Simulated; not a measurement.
# Which phonons couple to the electrons of Rb

Rb (space group I4/mmm, No. 139), a = 5.640 Å and c = 5.445 Å. Computed with PBEsol: phonons by linear response on 3 × 3 × 3 wavevectors and couplings interpolated to a 16 × 16 × 16 mesh, at the computed lattice constants.

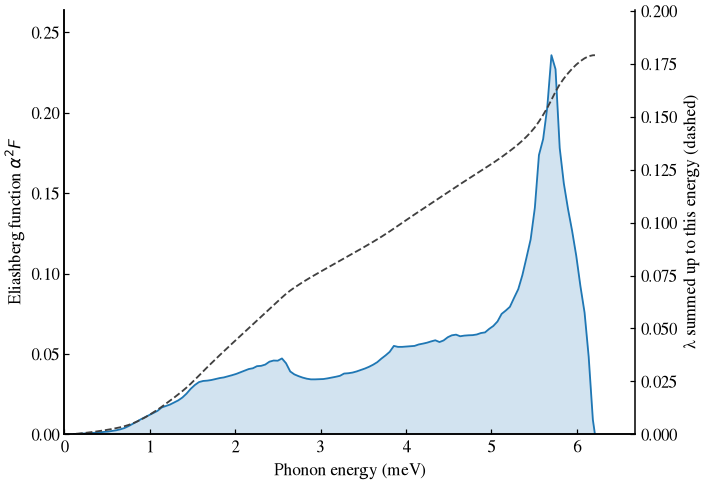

α²F counts the phonons at each energy, weighted by how strongly they scatter electrons at the Fermi level; λ is twice the integral of α²F(ω)/ω. The dashed line ends at λ = 0.18. Half of it comes from phonons under 3.6 meV, although α²F peaks at 5.7 meV: each phonon counts with one over its energy. The logarithmic mean of the phonon energies, weighted by the coupling, is 2.9 meV. Halving the mesh of the coupling within this run changes λ by 9 %, so it is settled no better than that.

This is not the usual form of Rb, which has the space group Im3̄m.

The run (DFPT phonons and electron-phonon coupling, PBEsol, Rb, 1 atom, k-mesh 9×9×9, cutoff 420 eV, q-mesh 3×3×3, dense mesh 16×16×16) took 4.1 min on 4 threads of Arm Neoverse V2, shared host.
